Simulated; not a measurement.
# The first electron to leave Ba¹⁰⁺

Aim: remove one electron from each of the outer sub-shells of Ba¹⁰⁺ ([Kr] 4d10) in turn, let the ion relax, and find the cheapest removal. The parent's configuration is the lowest that an earlier search found at this level.

The numbers are computed with a radial shooting solver on a logarithmic mesh, Libxc functionals (scalar-relativistic Kohn-Sham, BLYP, spin-polarised, spherical densities, finite nucleus; open shells are filled with parallel spins first), except any that are marked as measured or tabulated.

3 further runs of the same task are left out: 1 that didn't finish, 2 set aside as unsound or not needed.

## 1. Starting point

* element: barium (Z = 56)
* charge: +10
* electrons: 46
* configuration: [Kr] 4d10
* nuclear rms radius: 4.8378 fm

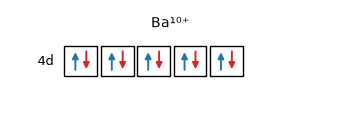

Occupation of the outer shells (arrows by Hund's rule).

In the logs a row gives level, spin channel, occupation and eigenvalue; Etot, Ekin, Encl (electron-nucleus), Eh (Hartree) and Exc are energies, all in hartree; err is the last residual, it the number of iterations.

## 2. The parent, Ba¹⁰⁺

The parent was computed earlier with the same settings: E = -8110.346772 hartree. Its outer levels (eV):

```csv
level,occupation,energy (eV)
2s,2,-6036.9
2p,6,-5429.5
3s,2,-1388.4
3p,6,-1193.6
3d,10,-910.55
4s,2,-385.26
4p,6,-321.89
4d,10,-229.36
```

## 3. Remove 4d: [Kr] 4d9

The run's settings:

```text
Z 56
configuration [Kr] 4d9
relativity scalar-relativistic
functional b88,lyp
spin polarised
nucleus finite rms 4.8378 fm
c 137.035999084
```

Standard output:

```text
1s      1   1.0000       -1376.07910437
2s      1   1.0000        -223.10425560
2p      1   3.0000        -200.78202937
3s      1   1.0000         -52.21804992
3p      1   3.0000         -45.06046795
3d      1   5.0000         -34.66975003
4s      1   1.0000         -15.24402073
4p      1   3.0000         -12.89638108
4d      1   5.0000          -9.46211753
1s      2   1.0000       -1376.07892134
2s      2   1.0000        -223.08756550
2p      2   3.0000        -200.76900020
3s      2   1.0000         -52.21003133
3p      2   3.0000         -45.05138216
3d      2   5.0000         -34.65563096
4s      2   1.0000         -15.19612542
4p      2   3.0000         -12.84882708
4d      2   4.0000          -9.41611469
Etot -8101.429224512179
Ekin 8553.696895512521
Encl -19305.289625405094
Eh 2842.5582686741764
Exc -192.39476329378218
err 4.438834817188885e-09
it 16
```

E − E(parent) = 242.66 eV.

## 4. Remove 4p: [Ar] 3d10 4s2 4p5 4d10

Settings, as their differences from step 3:

```diff
@@ -1,3 +1,3 @@
 Z 56
-configuration [Kr] 4d9
+configuration [Ar] 3d10 4s2 4p5 4d10
 relativity scalar-relativistic
```

Standard output:

```text
1s      1   1.0000       -1376.23975950
2s      1   1.0000        -223.16675942
2p      1   3.0000        -200.85620252
3s      1   1.0000         -52.28518754
3p      1   3.0000         -45.12849170
3d      1   5.0000         -34.73051456
4s      1   1.0000         -15.28645052
4p      1   3.0000         -12.93575491
4d      1   5.0000          -9.49539075
1s      2   1.0000       -1376.22436492
2s      2   1.0000        -223.15788820
2p      2   3.0000        -200.84228441
3s      2   1.0000         -52.27179110
3p      2   3.0000         -45.11326578
3d      2   5.0000         -34.71533283
4s      2   1.0000         -15.23147254
4p      2   2.0000         -12.88270373
4d      2   5.0000          -9.44765723
Etot -8097.998685077159
Ekin 8549.944730297038
Encl -19295.62313094789
Eh 2839.92538182135
Exc -192.2456662476581
err 1.1060320725514077e-08
it 15
```

E − E(parent) = 336.01 eV.

## 5. Remove 4s: [Ar] 3d10 4s1 4p6 4d10

The run's settings:

```text
Z 56
configuration [Ar] 3d10 4s1 4p6 4d10
relativity scalar-relativistic
functional b88,lyp
spin polarised
nucleus finite rms 4.8378 fm
c 137.035999084
```

Standard output:

```text
1s      1   1.0000       -1376.27031103
2s      1   1.0000        -223.20430457
2p      1   3.0000        -200.88798399
3s      1   1.0000         -52.32876232
3p      1   3.0000         -45.17090340
3d      1   5.0000         -34.77328353
4s      1   1.0000         -15.31099118
4p      1   3.0000         -12.95770975
4d      1   5.0000          -9.51435481
1s      2   1.0000       -1376.25195208
2s      2   1.0000        -223.19127777
2p      2   3.0000        -200.87489047
3s      2   1.0000         -52.31203690
3p      2   3.0000         -45.15368990
3d      2   5.0000         -34.75637909
4s      2   0.0000         -15.25223821
4p      2   3.0000         -12.90258499
4d      2   5.0000          -9.46610856
Etot -8095.649177152283
Ekin 8546.918846465847
Encl -19288.884504996604
Eh 2838.495760553697
Exc -192.17927917522326
err 1.0643876753624287e-08
it 17
```

E − E(parent) = 399.94 eV.

## 6. Remove 3d: [Ar] 3d9 4s2 4p6 4d10

The run's settings:

```text
Z 56
configuration [Ar] 3d9 4s2 4p6 4d10
relativity scalar-relativistic
functional b88,lyp
spin polarised
nucleus finite rms 4.8378 fm
c 137.035999084
```

Standard output:

```text
1s      1   1.0000       -1377.72074972
2s      1   1.0000        -224.80209847
2p      1   3.0000        -202.48166641
3s      1   1.0000         -53.31508519
3p      1   3.0000         -46.16671509
3d      1   5.0000         -35.89646144
4s      1   1.0000         -15.47524459
4p      1   3.0000         -13.10412076
4d      1   5.0000          -9.64367670
1s      2   1.0000       -1377.71950750
2s      2   1.0000        -224.70801098
2p      2   3.0000        -202.40922374
3s      2   1.0000         -53.20469718
3p      2   3.0000         -46.05533669
3d      2   4.0000         -35.76589936
4s      2   1.0000         -15.45812800
4p      2   3.0000         -13.08856580
4d      2   5.0000          -9.62887509
Etot -8075.766538639958
Ekin 8528.276242118547
Encl -19215.480277677572
Eh 2802.169279367646
Exc -190.73178244857883
err 3.999361575052637e-09
it 16
```

E − E(parent) = 940.98 eV.

## 7. Summary of results

```csv
case,final configuration,Δ-SCF (eV),−ε of the level emptied (eV)
remove 4d,[Kr] 4d9,242.66,229.36
remove 4p,[Ar] 3d10 4s2 4p5 4d10,336.01,321.89
remove 4s,[Ar] 3d10 4s1 4p6 4d10,399.94,385.26
remove 3d,[Ar] 3d9 4s2 4p6 4d10,940.98,910.55
```

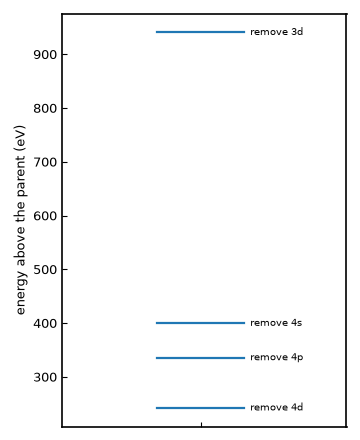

Cost of each removal (blue) and rearrangement (red).

**Reading.** The 4d electron leaves first, at 242.66 eV; the next cheapest, 4p, costs 336.01 eV. 4d is also the highest occupied level of the parent. NIST lists 241 eV (theoretical), between the same two configurations. Open shells are spherical and high-spin; term and fine-structure splittings are not resolved. Spin-orbit splitting is averaged out at the scalar-relativistic level.

Timing: 5 timed runs behind this took 0.25 to 0.27 s of wall time each (median 0.27 s), on one thread (processor not recorded).
